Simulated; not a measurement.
**Tc of ZrN (Fm-3m) from its phonons**

What Tc do the phonons of ZrN (Fm-3m) give, and how does it depend on μ*? The cell shown first is a relaxed one, from steps not shown here.

Main program and level: unnamed code; DFT PBE, scalar-relativistic, plane waves, PAW; PAW set soft_1.

**1. The cell after earlier relaxation steps**

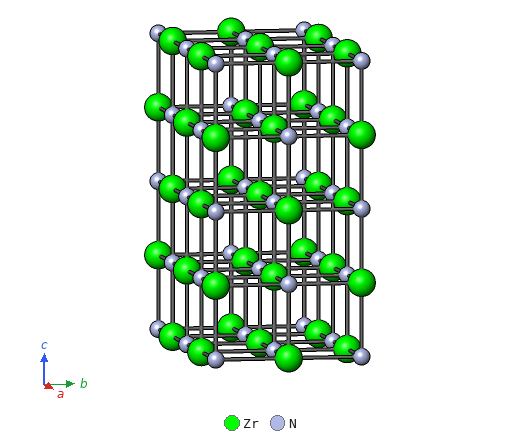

Start, viewed slightly off an axis; zirconium green, nitrogen light blue. 2×1×2 cells are drawn. This picture shows the conventional cell, with its axes. Some periodic images of atoms are drawn too.

As a file:

```cif
data_structure
_symmetry_space_group_name_H-M 'Fm-3m'
_symmetry_Int_Tables_number 225
_cell_length_a 4.5947
_cell_length_b 4.5947
_cell_length_c 4.5947
_cell_angle_alpha 90.000
_cell_angle_beta 90.000
_cell_angle_gamma 90.000
_cell_volume 97.00
loop_
_atom_site_label
_atom_site_type_symbol
_atom_site_symmetry_multiplicity
_atom_site_Wyckoff_symbol
_atom_site_fract_x
_atom_site_fract_y
_atom_site_fract_z
_atom_site_occupancy
Zr1 Zr 4 b 0.50000 0.00000 0.00000 1
N1 N 4 a 0.00000 0.00000 0.00000 1
```

**2. Electron–phonon run: q 4×4×4, k 12×12×12, scattering 16×16×16**

The run that gives the couplings also evaluates McMillan's and Allen and Dynes's formulas and, where asked, the Eliashberg equations, over a range of μ*.

input.yaml

```yaml
crystal:
  lattice:
    - [0.0, 2.2973749649, 2.2973749649]
    - [2.2973749649, 0.0, 2.2973749649]
    - [2.2973749649, 2.2973749649, 0.0]
  atoms:
    - { symbol: Zr, position: [0.5, 0.5, 0.5] }
    - { symbol: "N", position: [0.0, 0.0, 0.0] }
kpoints:
  mp_grid: { grid: [12, 12, 12] }
hamiltonian:
  xc: pbe
  pseudopotentials: { kind: paw, paw: { folder: soft_1 } }
scf:
  occupations: { method: methfessel_paxton, width: 0.2 }
output:
  eigenvalues: true
phonons:
  method: dfpt
  qmesh: [4, 4, 4]
  temperatures: { t_max: 1000, t_step: 50 }
  qpath:
    path:
      - [[0.0, 0.0, 0.0], [0.5, 0.0, 0.5], [0.625, 0.25, 0.625]]
      - [[0.375, 0.375, 0.75], [0.0, 0.0, 0.0], [0.5, 0.5, 0.5], [0.5, 0.25, 0.75], [0.5, 0.0, 0.5]]
    npoints: 10
  electrical_resistivity:
    mesh: [16, 16, 16]
    temperatures: [20.0, 50.0, 80.0, 100.0, 150.0, 200.0, 273.0, 300.0, 400.0, 500.0, 600.0, 800.0]
  superconductivity: { mesh: [16, 16, 16] }
```

Command:

```sh
$ dft run input.yaml --threads 8 --pin off --max-ram 20480MiB --backend cpu --events-out ev --progress --plain --runs-dir out
```

Numbers of over 12 decimals in the logs are rounded to 6 here.

Log:

```text
Engine: dft, aarch64-unknown-linux-gnu
Pseudopotentials: kind: paw
Pseudopotential: Zr, paw, valence charge 12, recommended cutoff 420 eV (normal), soft_1/Zr.paw
Pseudopotential: N, paw, valence charge 5, recommended cutoff 420 eV (normal), soft_1/N.paw
Functional definition: PBE
  parameter kappa = 0.804
  parameter beta = 0.066725
  exchange = pbe_x(kappa = kappa, mu = beta*pi^2/3)
  correlation = pbe_c(beta = beta)
Crystal: 2 atoms, lattice volume = 24.251 Å³
Basis set: ecut = 420 eV, 459 PW (Γ), exchange–correlation on 48×48×48 points (8 copies of the dense FFT grid, shifted against one another)
Bands: 13, of which v1, the nominal top of the filled ones, is band 9 counted from 1 (8 counted from 0)
Symmetry: 48 space group operations
k-points: 72 of 1728
Non-local potential: Zr, projectors of the file, l = 0: 3, l = 1: 2, l = 2: 2, l = 3: 1
Non-local potential: N, projectors of the file, l = 0: 2, l = 1: 2, l = 2: 1
PAW form: soft (Blöchl's): semilocal exchange-correlation on the pseudo side does not see the compensation charge
PAW one-centre angular grid: Zr, 590 points (default); XC on 64 Gauss nodes
PAW one-centre angular grid: N, 110 points (default); XC on 64 Gauss nodes
Initial density: superposition of atomic densities (chi_scale 0.1, normalization cell, long waves kept (reshape's long-wave potential 0.00 eV rms))
Initial wavefunctions: pseudopotential atomic-orbital guess
Functional: x = pbe(κ = 0.804, μ = 0.219515), c = pbe(β = 0.066725)
SCF iter   1: F=—  HF=-4571.427019 eV  |F-HF|=—  |Δ(HF+E_count)|=         —  Δρ=4.35e-2  dr2=5.74e-1  ethr=3.10e-3  ⟨swp⟩=4.9  Hψ=4465  notcnv=0
preconditioner: auto → none  [metal: Δε(μ)=0.045 eV  Ē_g=18.939 eV  σ=0.200 eV  W_gap=0.19  n_scr=8 (ndim 8)  ℏωp=29.2 eV  f_vac=0.000  D(μ)=0.44/eV (n_scr^D=0)  sad-step TF]
SCF iter   2: F=—  HF=-4571.389834 eV  |F-HF|=—  |Δ(HF+E_count)|=   3.72e-2  S|Δr|=    0.00e0  Δρ=3.01e-2  dr2=2.87e-1  ethr=3.10e-3  ⟨swp⟩=1.0  Hψ=1512  notcnv=0
SCF iter   3: F=—  HF=-4571.340314 eV  |F-HF|=—  |Δ(HF+E_count)|=   4.95e-2  S|Δr|=    0.00e0  Δρ=1.83e-3  dr2=2.57e-4  ethr=1.69e-3  ⟨swp⟩=2.0  Hψ=1451  notcnv=0
SCF iter   4: F=—  HF=-4571.340686 eV  |F-HF|=—  |Δ(HF+E_count)|=   3.71e-4  S|Δr|=    0.00e0  Δρ=4.15e-4  dr2=4.28e-5  ethr=1.51e-6  ⟨swp⟩=2.0  Hψ=1783  notcnv=0
SCF iter   5: F=—  HF=-4571.340679 eV  |F-HF|=—  |Δ(HF+E_count)|=   7.19e-6  S|Δr|=    0.00e0  Δρ=5.64e-5  dr2=2.26e-7  ethr=2.52e-7  ⟨swp⟩=2.2  Hψ=1512  notcnv=0
SCF iter   6: F=—  HF=-4571.340679 eV  |F-HF|=—  |Δ(HF+E_count)|=   4.60e-7  S|Δr|=    0.00e0  Δρ=8.68e-6  dr2=1.22e-8  ethr=1.33e-9  ⟨swp⟩=2.0  Hψ=1469  notcnv=0  defer=10
SCF iter   7: F=—  HF=-4571.340679 eV  |F-HF|=—  |Δ(HF+E_count)|=  4.49e-10  S|Δr|=    0.00e0  Δρ=1.88e-6  dr2=5.83e-10  ethr=7.16e-11  ⟨swp⟩=2.2  Hψ=1401  notcnv=0  defer=10
SCF iter   8: F=—  HF=-4571.340679 eV  |F-HF|=—  |Δ(HF+E_count)|=  1.24e-10  S|Δr|=    0.00e0  Δρ=3.96e-7  dr2=2.52e-11  ethr=3.43e-12  ⟨swp⟩=2.5  Hψ=1415  notcnv=0  defer=10
SCF iter   9: F=-4571.340679 eV  HF=-4571.340679 eV  |F-HF|=0.00e0  |Δ(HF+E_count)|=  6.37e-12  S|Δr|=    0.00e0  Δρ=4.56e-8  dr2=3.22e-13  ethr=1.00e-12  ⟨swp⟩=6.0  Hψ=3647  notcnv=0
the search or the solves at the SCF's close seem to have found levels that the self-consistency loop had missed (the run counts 1). By its estimate they hold under 1e-12 electrons; where the run keeps them, the occupations were computed again with them
SCF 1 converged in 9 iterations: F = -4571.340679 eV  dr2 = 3.22e-13
  greatest PAW one-centre occupation: 0.997 electrons in one spin orbital (limit 2), on the Zr atom at site 0 (counted from 0), in its partial waves of l = 0
phonons: the bands overlap, so this run is a metal and interpolates without the dipole-dipole term. If the crystal is really an insulator or semiconductor, its LO-TO splitting is missing
NSCF: frozen V_eff on 72 k-points
NSCF: frozen V_eff on 163 k-points
DFPT response loops at q = (0, 0, 0) (fractional): preconditioner auto → Kerker (q_TF=auto, 2.571 Å⁻¹) (partly filled bands, converged f_vac=0.000); β = 1.00, the filter's whole step (`scf.mixing.beta` (0.50) is not read by the response loops under this deck's `scf.mixing.preconditioner`; to damp them name `kerker` or `kerker_dos`, under which they read `scf.mixing.beta`, and type it under 1.00, their step now; both keys bind the ground state too); Broyden in place of MSR1
NSCF: frozen V_eff on 1872 k-points
DFPT response loops at q = (0, 0, 0.25) (fractional): mixed as the last ones told, above
NSCF: frozen V_eff on 952 k-points
DFPT response loops at q = (0, 0, -0.5) (fractional): mixed as the last ones told, above
NSCF: frozen V_eff on 1020 k-points
DFPT response loops at q = (0, 0.25, 0.25) (fractional): mixed as the last ones told, above
NSCF: frozen V_eff on 3456 k-points
DFPT response loops at q = (0, 0.25, -0.5) (fractional): mixed as the last ones told, above
NSCF: frozen V_eff on 1872 k-points
DFPT response loops at q = (0, 0.25, -0.25) (fractional): mixed as the last ones told, above
NSCF: frozen V_eff on 560 k-points
DFPT response loops at q = (0, -0.5, -0.5) (fractional): mixed as the last ones told, above
NSCF: frozen V_eff on 1020 k-points
DFPT response loops at q = (0.25, -0.5, -0.25) (fractional): mixed as the last ones told, above
SCF iter   1: F=—  HF=-4571.427019 eV  |F-HF|=—  |Δ(HF+E_count)|=         —  Δρ=4.35e-2  dr2=5.74e-1  ethr=3.10e-3  ⟨swp⟩=4.9  Hψ=4465  notcnv=0
SCF iter   2: F=—  HF=-4571.389834 eV  |F-HF|=—  |Δ(HF+E_count)|=   3.72e-2  S|Δr|=    0.00e0  Δρ=3.01e-2  dr2=2.87e-1  ethr=3.10e-3  ⟨swp⟩=1.0  Hψ=1512  notcnv=0
SCF iter   3: F=—  HF=-4571.340314 eV  |F-HF|=—  |Δ(HF+E_count)|=   4.95e-2  S|Δr|=    0.00e0  Δρ=1.83e-3  dr2=2.57e-4  ethr=1.69e-3  ⟨swp⟩=2.0  Hψ=1451  notcnv=0
SCF iter   4: F=—  HF=-4571.340686 eV  |F-HF|=—  |Δ(HF+E_count)|=   3.71e-4  S|Δr|=    0.00e0  Δρ=4.15e-4  dr2=4.28e-5  ethr=1.51e-6  ⟨swp⟩=2.0  Hψ=1783  notcnv=0
SCF iter   5: F=—  HF=-4571.340679 eV  |F-HF|=—  |Δ(HF+E_count)|=   7.19e-6  S|Δr|=    0.00e0  Δρ=5.64e-5  dr2=2.26e-7  ethr=2.52e-7  ⟨swp⟩=2.2  Hψ=1512  notcnv=0
SCF iter   6: F=—  HF=-4571.340679 eV  |F-HF|=—  |Δ(HF+E_count)|=   4.60e-7  S|Δr|=    0.00e0  Δρ=8.68e-6  dr2=1.22e-8  ethr=1.33e-9  ⟨swp⟩=2.0  Hψ=1469  notcnv=0  defer=10
SCF iter   7: F=—  HF=-4571.340679 eV  |F-HF|=—  |Δ(HF+E_count)|=  4.49e-10  S|Δr|=    0.00e0  Δρ=1.88e-6  dr2=5.83e-10  ethr=7.16e-11  ⟨swp⟩=2.2  Hψ=1401  notcnv=0  defer=10
SCF iter   8: F=—  HF=-4571.340679 eV  |F-HF|=—  |Δ(HF+E_count)|=  1.24e-10  S|Δr|=    0.00e0  Δρ=3.96e-7  dr2=2.52e-11  ethr=3.43e-12  ⟨swp⟩=2.5  Hψ=1415  notcnv=0  defer=10
[...]
Hall coefficient in a weak field at 20 K (a third of the trace): -1.617e-10 m³/C (as a tensor it moves by 4.8 % between the two finest meshes); by each state's relaxation time: -1.726e-10 m³/C; by a constant relaxation time: -1.256e-10 m³/C
  mean free path at 50 K (of a tensor a third of its trace): 642 nm by what each carries, 458 by the Fermi surface alone
  Hall coefficient in a weak field at 50 K (a third of the trace): -1.686e-10 m³/C (as a tensor it moves by 3.0 % between the two finest meshes); by each state's relaxation time: -1.527e-10 m³/C; by a constant relaxation time: -1.262e-10 m³/C
  mean free path at 80 K (of a tensor a third of its trace): 93.1 nm by what each carries, 68.6 by the Fermi surface alone
  Hall coefficient in a weak field at 80 K (a third of the trace): -1.672e-10 m³/C (as a tensor it moves by 2.8 % between the two finest meshes); by each state's relaxation time: -1.430e-10 m³/C; by a constant relaxation time: -1.264e-10 m³/C
  mean free path at 100 K (of a tensor a third of its trace): 45.1 nm by what each carries, 36.0 by the Fermi surface alone
  Hall coefficient in a weak field at 100 K (a third of the trace): -1.565e-10 m³/C (as a tensor it moves by 1.9 % between the two finest meshes); by each state's relaxation time: -1.390e-10 m³/C; by a constant relaxation time: -1.264e-10 m³/C
  mean free path at 150 K (of a tensor a third of its trace): 16.7 nm by what each carries, 14.9 by the Fermi surface alone
  Hall coefficient in a weak field at 150 K (a third of the trace): -1.430e-10 m³/C (as a tensor it moves by 0.5 % between the two finest meshes); by each state's relaxation time: -1.348e-10 m³/C; by a constant relaxation time: -1.264e-10 m³/C
  mean free path at 200 K (of a tensor a third of its trace): 9.86 nm by what each carries, 9.10 by the Fermi surface alone
  Hall coefficient in a weak field at 200 K (a third of the trace): -1.395e-10 m³/C (as a tensor it moves by 0.1 % between the two finest meshes); by each state's relaxation time: -1.333e-10 m³/C; by a constant relaxation time: -1.264e-10 m³/C
  mean free path at 273 K (of a tensor a third of its trace): 6.11 nm by what each carries, 5.75 by the Fermi surface alone
  Hall coefficient in a weak field at 273 K (a third of the trace): -1.374e-10 m³/C (as a tensor it moves by 0.2 % between the two finest meshes); by each state's relaxation time: -1.319e-10 m³/C; by a constant relaxation time: -1.263e-10 m³/C
  mean free path at 300 K (of a tensor a third of its trace): 5.36 nm by what each carries, 5.07 by the Fermi surface alone
  Hall coefficient in a weak field at 300 K (a third of the trace): -1.370e-10 m³/C (as a tensor it moves by 0.2 % between the two finest meshes); by each state's relaxation time: -1.316e-10 m³/C; by a constant relaxation time: -1.263e-10 m³/C
  mean free path at 400 K (of a tensor a third of its trace): 3.72 nm by what each carries, 3.54 by the Fermi surface alone
  Hall coefficient in a weak field at 400 K (a third of the trace): -1.362e-10 m³/C (as a tensor it moves by 0.2 % between the two finest meshes); by each state's relaxation time: -1.309e-10 m³/C; by a constant relaxation time: -1.263e-10 m³/C
  mean free path at 500 K (of a tensor a third of its trace): 2.88 nm by what each carries, 2.74 by the Fermi surface alone
  Hall coefficient in a weak field at 500 K (a third of the trace): -1.361e-10 m³/C (as a tensor it moves by 0.2 % between the two finest meshes); by each state's relaxation time: -1.308e-10 m³/C; by a constant relaxation time: -1.263e-10 m³/C
  mean free path at 600 K (of a tensor a third of its trace): 2.35 nm by what each carries, 2.25 by the Fermi surface alone
  Hall coefficient in a weak field at 600 K (a third of the trace): -1.361e-10 m³/C (as a tensor it moves by 0.2 % between the two finest meshes); by each state's relaxation time: -1.308e-10 m³/C; by a constant relaxation time: -1.263e-10 m³/C
  mean free path at 800 K (of a tensor a third of its trace): 1.74 nm by what each carries, 1.66 by the Fermi surface alone
  Hall coefficient in a weak field at 800 K (a third of the trace): -1.363e-10 m³/C (as a tensor it moves by 0.1 % between the two finest meshes); by each state's relaxation time: -1.311e-10 m³/C; by a constant relaxation time: -1.264e-10 m³/C
  the resistivity times a path that all electrons share, by the Fermi surface of the deck's mesh alone (a third of the trace): 7.204e-16 Ω·m²
  not converged in the mesh (λ; λ_tr; the resistivity at 20 K by 2.60 %; the resistivity at 50 K by 11.34 %; the resistivity at 80 K by 9.75 %; the resistivity at 100 K by 9.50 %; the resistivity at 150 K by 9.90 %; the resistivity at 200 K by 10.34 %; the resistivity at 273 K by 10.64 %; the resistivity at 300 K by 10.69 %; the resistivity at 400 K by 10.69 %; the resistivity at 500 K by 10.54 %; the resistivity at  [...]
  vibrations of 64 cells: unjudged by the run; compare a larger repeat
  the changes of the potential over all sites missed a rigid shift's by 0.00 % (the site terms' by 0.00 %)
  at the force constants' own smearing the fine mesh and the k-points of their solves give squared frequencies that differ by 28.6 % of the larger at the most, at (0, 0, -0.5)
--- Superconductivity: potentials and phonons of a 4×4×4 supercell ---
           mesh         λ    ħω_log (meV)  μ* declared at (meV)
       16×16×16    0.7519          30.133               38.631
          8×8×8    0.7988          30.324               38.859
          4×4×4    0.7061          30.543               38.049
  λ by the species' shares of the modes' patterns: Zr 0.4887, N 0.2632
  with the Fermi level up to 61.8 meV (the hardest mode) off, states and modes as they are: density of states 0.3383 to 0.3492 /eV of one spin and cell, λ 0.7408 to 0.7596
  transition temperature on the deck's mesh (K), isotropic and anisotropic, restricted to the Fermi surface (FSR) and over the full bandwidth (FBW), and the last with the density of states resolved in a narrower window:
        μ*   McMillan   Allen–Dynes      iso. FSR      iso. FBW    aniso. FSR    aniso. FBW  narrow window
      0.08     16.506        17.320        16.083        16.079        16.679        16.691         16.683
      0.10     14.363        15.003        13.639        13.638        14.231        14.243         14.236
      0.12     12.322        12.822        11.402        11.402        11.985        11.995         11.990
      0.13     11.345        11.785        10.364        10.363        10.939        10.947         10.944
      0.14     10.399        10.785         9.380         9.379         9.947         9.953          9.951
      0.16      8.609         8.903         7.578         7.574         8.121         8.123          8.124
      0.20      5.488         5.648         4.636         4.625         5.113         5.103          5.111
  isotope coefficients −∂ln Tc/∂ln M under μ* = 0.13, the force constants as they are, of the isotropic transitions restricted to the Fermi surface and over the full bandwidth: Zr 0.360 and 0.360, N 0.058 and 0.058
  gaps at the Fermi level over the full bandwidth under μ* = 0.1, 3.561 K: 1.482 to 2.661 meV
  gaps at the Fermi level over the full bandwidth under μ* = 0.13, 2.737 K: 1.068 to 2.041 meV
  gaps at the Fermi level over the full bandwidth under μ* = 0.16, 2.031 K: 0.738 to 1.516 meV
  not converged in the mesh (λ, the transition temperature): between neighbouring meshes, the two finest first, λ moves by 6.24 % and 11.61 % and the anisotropic transition temperature over the full bandwidth at μ* = 0.13 by 19.33 % and 28.02 %; converged means that the two finest part by at most 2.00 % and 5.00 %
  vibrations of 64 cells: unjudged by the run; compare a larger repeat
  the changes of the potential over all sites missed a rigid shift's by 0.00 % (the site terms' by 0.00 %)
  at the force constants' own smearing the fine mesh and the k-points of their solves give squared frequencies that differ by 28.6 % of the larger at the most, at (0, 0, -0.5)
[key lines of the parts left out:]
SCF converged after 9 iterations
Free energy (F): -4571.340679 eV
Fermi energy:    17.534261 eV
```

It took 3.2 min on 8 threads of Arm Neoverse V1, shared host; peak memory 4.5 GiB; 24 min of CPU time.

In the SCF lines HF is the Harris–Foulkes energy and dr2 the Hartree energy of the density residual, in eV; the loop may stop once dr2 is under the threshold and the program's other checks hold. Hψ counts applications of the Hamiltonian.

This run has no spin polarisation although its electron count is odd.

This step gave:

```
volume per atom                                                                : 12.13 Å³/atom
metallic on mesh                                                               : yes
gap on the k-mesh                                                              : 0 eV
zero point energy                                                              : 0.1221 eV/cell
share of imaginary modes in the plain interpolation between solved wavevectors : 0
highest frequency, solved or plainly interpolated                              : 513.2 cm⁻¹
Debye temperature (second moment)                                              : 671 K
resistivity at 300 K                                                           : 14.22 μΩ cm
coupling constant λ                                                            : 0.7519
density of states at the Fermi level                                           : 0.3445 states/eV a spin and cell
log mean phonon energy ħω_log                                                  : 30.13 meV
transport coupling constant λ_tr                                               : 0.9851, 0.9851, 0.9851 (xx, yy, zz)
Drude plasma energy                                                            : 8.341, 8.341, 8.341 eV (xx, yy, zz)
resistivity times mean free path                                               : 7.204, 7.204, 7.204 × 10⁻¹⁶ Ω m² (xx, yy, zz)
second-moment phonon energy ħω₂                                                : 38.63 meV
coupling λ by branch                                                           : 0.208, 0.101, 0.184, 0.0877, 0.0888, 0.0823 (branches by rank of frequency)
```

Transition temperatures:

```
  μ*  McMillan Tc (K)  Allen–Dynes Tc (K)  isotropic Fermi-surface Tc (K)  isotropic full bandwidth Tc (K)  anisotropic Fermi-surface Tc (K)  anisotropic full bandwidth Tc (K)  anisotropic narrow window Tc (K)
0.08             16.5                17.3                            16.1                             16.1                              16.7                               16.7                              16.7
 0.1             14.4                  15                            13.6                             13.6                              14.2                               14.2                              14.2
0.12             12.3                12.8                            11.4                             11.4                                12                                 12                                12
0.13             11.3                11.8                            10.4                             10.4                              10.9                               10.9                              10.9
0.14             10.4                10.8                            9.38                             9.38                              9.95                               9.95                              9.95
0.16             8.61                 8.9                            7.58                             7.57                              8.12                               8.12                              8.12
 0.2             5.49                5.65                            4.64                             4.63                              5.11                                5.1                              5.11
```

(Part 1 of 3 ends here.)

[Logs are printed without paths, hosts, clocks, repeated set-up lines and the standing remarks that a program may print on its own settings, such as how far it seeks lower states.]

[Hosts, paths, dates, database ids (printed as entryN), source tags and the programs' standing remarks are cut or masked in the printed files.]
